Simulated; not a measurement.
A series of runs on BaNaLaWO6 (F-43m).

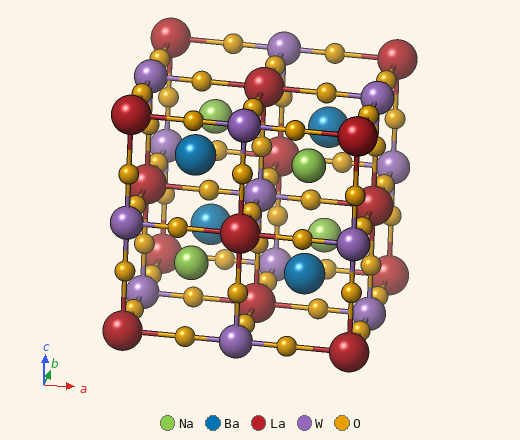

The structure (sodium green, barium blue, lanthanum red, tungsten purple, oxygen orange). Some periodic images of atoms are drawn too.

```xyz
10
Lattice="0.0000 4.3237 4.3237 4.3237 0.0000 4.3237 4.3237 4.3237 0.0000" Properties=species:S:1:pos:R:3 pbc="T T T"
Na    6.4856    6.4856    6.4856
Ba    2.1619    2.1619    2.1619
La    0.0000    0.0000    0.0000
W     4.3237    4.3237    4.3237
O     2.3825    4.3237    4.3237
O     6.2650    4.3237    4.3237
O     4.3237    4.3237    6.2650
O     4.3237    4.3237    2.3825
O     4.3237    2.3825    4.3237
O     4.3237    6.2650    4.3237
```

The cell is the Materials Project's (PBE, PBE+U or r2SCAN) relaxed one; the ions were relaxed with PBE or PBE+U in the database cell. Spin-orbit coupling is left out unless a run names it.

Gaps on one mesh (2×2×2 mesh, 674 empty bands, screening to 150 eV, PAW set soft_1 files) as the start is changed. Program: an electronic-structure code.

```csv
run,U (eV),start gap (eV),G0W0 gap (eV)
PBE,0,2.494,3.665
"PBE+U(La-f,5)",5,2.443,3.620
"PBE+U(La-f,8)",8,2.425,3.597
```

Fit the last column against U by a straight line and predict the withheld run, PBE+U(La-f,2) (U = 2). How good is the prediction?

Least squares: the means are x = 4.333 and y = 3.627 eV; Σ(x − x̄)(y − ȳ) = -0.2799 and Σ(x − x̄)² = 32.67, so the slope is -0.008568.

G0W0: 3.665 −0.00857 x eV, with an r.m.s. residual of 0.001 eV. It predicts 3.647 eV; the run gave 3.647 eV, a miss of +0.000 eV, 0 % of the range of the series. The prediction is good.

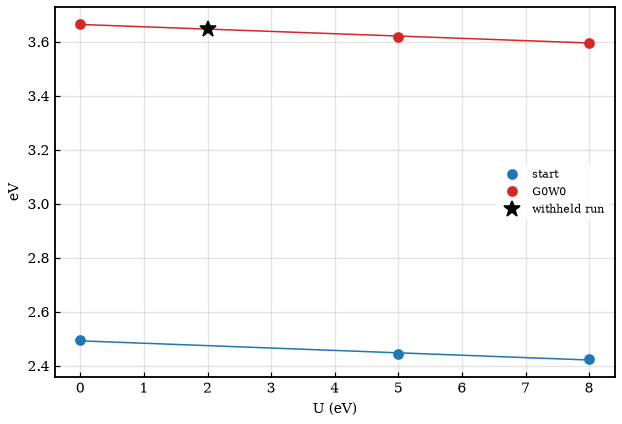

The fit and the withheld run.

The slopes are -0.009 (start) and -0.009 (G0W0) eV per unit.

Limits: not at the basis limit; f levels unsure; no spin-orbit coupling; coarse k mesh.

Measured cost of this study's runs, whether or not they are used above (G0W0, BaNaLaWO6, 10 atoms, k-mesh 2×2×2, cutoff 420 eV, 674 empty bands, screening cutoff 150 eV, contour deformation), all on 1 × NVIDIA H100 80GB HBM3 (shared by up to 6 runs) with 2 threads of AMD EPYC 7R13 (Zen 3), shared host:

| level | runs | wall time |
| --- | --- | --- |
| PBE | 1 | 19 s |
| PBE+U | 3 | 14 to 22 s each |

[Paths, hosts, dates, memory and timing lines, banners, echoed tables and standing remarks are left out of the program output.]

[Logs are printed without paths, hosts, clocks, repeated set-up lines and the standing remarks that a program may print on its own settings, such as how far it seeks lower states.]

[Runs of the session that timed out or met a known fault of the program may be left out.]

[Cells called generated may have been cut or substituted from an entry of the Crystallography Open Database or the Materials Project.]

[Hosts, paths, dates, database ids (printed as entryN), source tags and the programs' standing remarks are cut or masked in the printed files.]
